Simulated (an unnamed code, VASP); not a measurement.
# H7C2SN: VASP beside the unnamed code

One calculation is typed for both programs; each brings its own data sets and cutoff. How far apart do they land? The cell is taken from a series of runs on this material, whose earlier steps may have relaxed or scaled it; both programs get it as it stands.

Calculated with the unnamed code; plane waves, with VASP 6.6.1 beside it; single point at PBE.

### 1. The structure

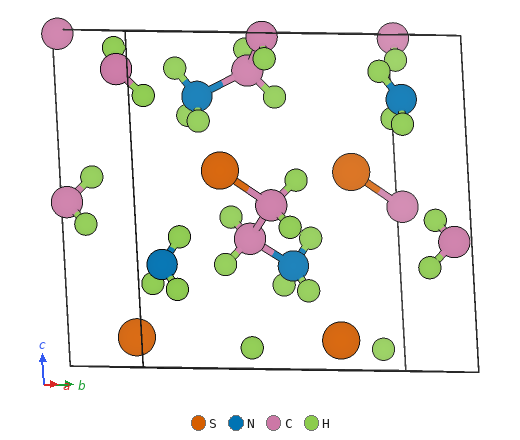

Start, viewed slightly off an axis; sulfur orange, nitrogen blue, carbon pink, hydrogen green. This picture shows the conventional cell, with its axes. Bonds to atoms that aren't drawn are left out. Some periodic images of atoms are drawn too.

### 2. The unnamed code: single point, PBE

The unnamed code runs on its default PAW (the set named soft_2) files.

A single point gives forces, pressure and levels at one fixed geometry, so differences don't come from the geometry; what else differs is listed under the comparison.

Input file input.yaml:

```yaml
crystal:
  lattice:
    - [2.5935, -4.65565, 0.0]
    - [2.5935, 4.65565, 0.0]
    - [-1.6592792075, 0.0, 8.6900058407]
  atoms:
    - { symbol: S, position: [0.66562, 0.99978, 0.9115] }
    - { symbol: S, position: [0.99978, 0.66562, 0.4115] }
    - { symbol: "N", position: [0.3932, 0.133, 0.1929] }
    - { symbol: "N", position: [0.133, 0.3932, 0.6929] }
    - { symbol: C, position: [0.1854, 0.2046, 0.114] }
    - { symbol: C, position: [0.2046, 0.1854, 0.614] }
    - { symbol: C, position: [0.9275, 0.9261, 0.013] }
    - { symbol: C, position: [0.9261, 0.9275, 0.513] }
    - { symbol: H, position: [0.319, 0.017, 0.266] }
    - { symbol: H, position: [0.017, 0.319, 0.766] }
    - { symbol: H, position: [0.533, 0.273, 0.25] }
    - { symbol: H, position: [0.273, 0.533, 0.75] }
    - { symbol: H, position: [0.465, 0.087, 0.11] }
    - { symbol: H, position: [0.087, 0.465, 0.61] }
    - { symbol: H, position: [0.293, 0.361, 0.0506] }
    - { symbol: H, position: [0.361, 0.293, 0.5506] }
    - { symbol: H, position: [0.1091, 0.2821, 0.1913] }
    - { symbol: H, position: [0.2821, 0.1091, 0.6913] }
    - { symbol: H, position: [0.821, 0.7708, 0.0773] }
    - { symbol: H, position: [0.7708, 0.821, 0.5773] }
    - { symbol: H, position: [0.0058, 0.848, 0.9372] }
    - { symbol: H, position: [0.848, 0.0058, 0.4372] }
kpoints:
  mp_grid: { grid: [6, 6, 4] }
  band_path:
    path:
      - [[0.0, 0.0, 0.0], [-0.5, 0.5, 0.0], [-0.5, 0.5, -0.5], [0.0, 0.0, -0.5], [0.0, 0.0, 0.0]]
      - [[0.0, 0.5, -0.5], [0.0, 0.0, 0.0], [0.0, 0.5, 0.0]]
    npoints: 10
scf:
  occupations: { method: fermi_dirac, width: 0.02 }
  n_extra_bands: 40
hamiltonian:
  xc: pbe
  pseudopotentials: { kind: paw }
output:
  forces: true
  stress: true
  dos:
    projected:
      site_lists:
        S: [0, 1]
        "N": [2, 3]
        C: [4, 5, 6, 7]
        H: [8, 9, 10, 11, 12, 13, 14, 15, 16, 17, 18, 19, 20, 21]
    de: 0.05
    e_range: [-30, 12]
    nscf_kmesh: { grid: [8, 8, 4] }
  fatbands: true
```

Started as:

```
> dft run input.yaml --threads 2 --pin off --max-ram 4096MiB --backend cpu --events-out ev --progress --plain --runs-dir out
```

Numbers of over 12 decimals in the logs are rounded to 6 here.

Output:

```text
scf.n_extra_bands = 40 over 26 filled bands (N_el = 52.0): the run solves 66 bands
Engine: dft, aarch64-unknown-linux-gnu
Pseudopotentials: kind: paw
Pseudopotential: S, paw, valence charge 6, recommended cutoff 420 eV (normal), S.paw
Pseudopotential: N, paw, valence charge 5, recommended cutoff 420 eV (normal), N.paw
Pseudopotential: C, paw, valence charge 4, recommended cutoff 420 eV (normal), C.paw
Pseudopotential: H, paw, valence charge 1, recommended cutoff 420 eV (normal), H.paw
Functional definition: PBE
  parameter kappa = 0.804
  parameter beta = 0.066725
  exchange = pbe_x(kappa = kappa, mu = beta*pi^2/3)
  correlation = pbe_c(beta = beta)
Crystal: 22 atoms, lattice volume = 209.854 Å³
Basis set: ecut = 420 eV, 4081 PW (Γ), exchange–correlation on 72×72×120 points (8 copies of the dense FFT grid, shifted against one another)
Bands: 66, of which v1, the nominal top of the filled ones, is band 26 counted from 1 (25 counted from 0)
Symmetry: 2 space group operations
Space group: Cc (ITA 9), of the structure as read, at distance tolerance 5.9e-5 Å
k-points: 47 of 144 (time reversal used)
Non-local potential: S, projectors of the file, l = 0: 2, l = 1: 2, l = 2: 2
Non-local potential: N, projectors of the file, l = 0: 2, l = 1: 2, l = 2: 1
Non-local potential: C, projectors of the file, l = 0: 2, l = 1: 2, l = 2: 1
Non-local potential: H, projectors of the file, l = 0: 2, l = 1: 1
PAW form: soft (Blöchl's): semilocal exchange-correlation on the pseudo side does not see the compensation charge
PAW one-centre angular grid: S, 110 points (default); XC on 64 Gauss nodes
PAW one-centre angular grid: N, 110 points (default); XC on 64 Gauss nodes
PAW one-centre angular grid: C, 110 points (default); XC on 64 Gauss nodes
PAW one-centre angular grid: H, 110 points (default); XC on 64 Gauss nodes
Initial density: superposition of atomic densities (neutral atoms: chi_scale 0, normalization atom), corrected by the library's trained network
Initial wavefunctions: pseudopotential atomic-orbital guess
Functional: x = pbe(κ = 0.804, μ = 0.219515), c = pbe(β = 0.066725)
SCF iter   1: F=—  HF=-3794.247404 eV  |F-HF|=—  |Δ(HF+E_count)|=         —  Δρ=5.28e-3  dr2=8.34e-2  ethr=1.77e-3  ⟨swp⟩=6.0  Hψ=15726  notcnv=0  defer=748
preconditioner: auto → Resta (q_TF=auto, 2.162 Å⁻¹)  ε∞=2.0  [insulator: Δε(μ)=3.723 eV  Ē_g=17.989 eV  σ=0.020 eV  W_gap=1.00  n_scr=30 (ndim 8)  ℏωp=17.8 eV  f_vac=0.125  D(μ)=0.00/eV (n_scr^D=0)  ε∞_Penn≈2.0]
SCF iter   2: F=—  HF=-3794.213592 eV  |F-HF|=—  |Δ(HF+E_count)|=   3.38e-2  Δρ=2.66e-3  dr2=1.41e-2  ethr=1.60e-4  ⟨swp⟩=2.8  Hψ=4575  notcnv=0  defer=1599
SCF iter   3: F=—  HF=-3794.209461 eV  |F-HF|=—  |Δ(HF+E_count)|=   4.13e-3  Δρ=8.18e-4  dr2=1.71e-3  ethr=2.71e-5  ⟨swp⟩=2.0  Hψ=2577  notcnv=0  defer=1599
SCF iter   4: F=—  HF=-3794.209675 eV  |F-HF|=—  |Δ(HF+E_count)|=   2.14e-4  Δρ=2.66e-4  dr2=1.27e-4  ethr=3.28e-6  ⟨swp⟩=2.0  Hψ=2810  notcnv=0  defer=1599
SCF iter   5: F=—  HF=-3794.209768 eV  |F-HF|=—  |Δ(HF+E_count)|=   9.30e-5  Δρ=8.65e-5  dr2=1.69e-5  ethr=2.44e-7  ⟨swp⟩=2.0  Hψ=2705  notcnv=0  defer=1599
SCF iter   6: F=—  HF=-3794.209679 eV  |F-HF|=—  |Δ(HF+E_count)|=   8.99e-5  Δρ=2.08e-5  dr2=8.11e-7  ethr=3.24e-8  ⟨swp⟩=2.0  Hψ=2662  notcnv=0  defer=1599
SCF iter   7: F=—  HF=-3794.209680 eV  |F-HF|=—  |Δ(HF+E_count)|=   1.21e-6  Δρ=6.03e-6  dr2=1.09e-7  ethr=1.92e-10  ⟨swp⟩=15.1  Hψ=22160  notcnv=0
SCF iter   8: F=-3794.209680 eV  HF=-3794.209680 eV  |F-HF|=6.17e-9  |Δ(HF+E_count)|=   5.34e-8  Δρ=2.25e-6  dr2=1.31e-8  ethr=1.92e-10  ⟨swp⟩=5.4  Hψ=10931  notcnv=0
SCF 1 converged in 8 iterations: F = -3794.209680 eV  dr2 = 1.31e-8
  greatest PAW one-centre occupation: 0.851 electrons in one spin orbital (limit 2), on the S atom at site 1 (counted from 0), in its partial waves of l = 0
NSCF: frozen V_eff on 62 k-points
NSCF: frozen V_eff on 78 k-points
SCF converged after 8 iterations
Free energy (F): -3794.209680 eV
Harris-Foulkes:  -3794.209680 eV  (|F-HF|=6.17e-9)
Internal energy: -3794.209680 eV  (E = F + TS)
E sigma→0 (E₀):  -3794.209680 eV
Fermi energy:    3.266265 eV
--- Per-component energies (eV) ---
  E_band       = -369.282136
  E_kinetic    = 1094.709586
  E_local      = -2756.104619  (includes V_loc(G=0)·N_el)
  E_nonlocal   = 297.222399
  E_hartree    = 917.257014
  E_xc         = -644.504145
  E_vxc        = -743.142772  (∫ρ·V_xc dr)
  E_paw        = -1869.968533  (= ΣΔE_a)
  E_vpaw       = -96.457238  (= ΣTr[D̂ρ^β])
  E_aug_tail   = -0.022566  (compensation charges beyond the density's cutoff)
  E_ewald      = -832.798815
  E_smearing   = -0.000000  (= −TS)
  E_closure    = -0.000000  (closes the sum)
  Σ components = -3794.209680   (vs F -3794.209680, Δ=0.00e0)
--- Forces (eV/Å), atoms counted from 1 ---
  atom   1  S      0.10747128     0.32588343    -0.11537536
  atom   2  S      0.10747128    -0.32588343    -0.11537536
  atom   3  N     -9.86300616     5.52729693   -11.49342382
  atom   4  N     -9.86300616    -5.52729693   -11.49342382
  atom   5  C     -3.26061119    -3.05171390    -0.27424978
  atom   6  C     -3.26061119     3.05171390    -0.27424978
  atom   7  C      2.47612384     3.96379303     0.38596343
  atom   8  C      2.47612384    -3.96379303     0.38596343
  atom   9  H     -6.95585880    -2.26602863     4.20942682
  atom  10  H     -6.95585880     2.26602863     4.20942682
  atom  11  H     16.51450915     0.68235338    11.28702989
  atom  12  H     16.51450915    -0.68235338    11.28702989
  atom  13  H      0.68239546    -4.86761566    -4.28249650
  atom  14  H      0.68239546     4.86761566    -4.28249650
  atom  15  H      3.92678170     0.79448459    -2.47304215
  atom  16  H      3.92678170    -0.79448459    -2.47304215
  atom  17  H     -0.53283117     3.29261677     3.29720335
  atom  18  H     -0.53283117    -3.29261677     3.29720335
  atom  19  H     -3.67305964    -1.05112561     2.63752839
  atom  20  H     -3.67305964     1.05112561     2.63752839
  atom  21  H      0.57811835    -3.41514860    -3.17853450
  atom  22  H      0.57811835     3.41514860    -3.17853450
  max |Σ_I F_I| component: 6.57e-5 eV/Å
--- Stress (GPa, compression-positive) ---
       33.737206       0.000000      -1.332213
        0.000000      15.558644      -0.000000
       -1.332211      -0.000000      30.112112
  P = ⅓ Tr σ = 26.4693 GPa (264.693 kbar)
--- Band table (eV; the first three rows and the last of 47) ---
  k-point 0: bands = [... 22 lower, 0.9039, 0.9457, 1.1515, 1.2693, 5.7211, 5.9500, 6.3034, 6.9634, ... 36 higher]
  k-point 1: bands = [... 22 lower, 0.9010, 0.9273, 1.1850, 1.2658, 5.7926, 5.9434, 6.4063, 6.8586, ... 36 higher]
  k-point 2: bands = [... 22 lower, 0.9050, 0.9050, 1.2389, 1.2389, 5.9043, 5.9043, 6.6372, 6.6372, ... 36 higher]
  k-point 46: bands = [... 22 lower, 1.0401, 1.0401, 1.2359, 1.2359, 5.5772, 5.5772, 6.6526, 6.6526, ... 36 higher]
```

The job ended after 2.2 min (2 threads of Arm Neoverse V2, shared host; peak memory 0.82 GiB).

Reading the cycles: dr2 is the Hartree energy of the density residual (eV), the measure of convergence; HF is the Harris–Foulkes estimate of the energy, which meets the free energy F at convergence.

[end of part 1 of 2]

[Lines on the potential files, build, host, timing and source positions are cut from VASP's logs without a mark.]

[Logs are printed without paths, hosts, clocks, repeated set-up lines and the standing remarks that a program may print on its own settings, such as how far it seeks lower states.]

[Hosts, paths, dates, database ids (printed as entryN), source tags and the programs' standing remarks are cut or masked in the printed files.]
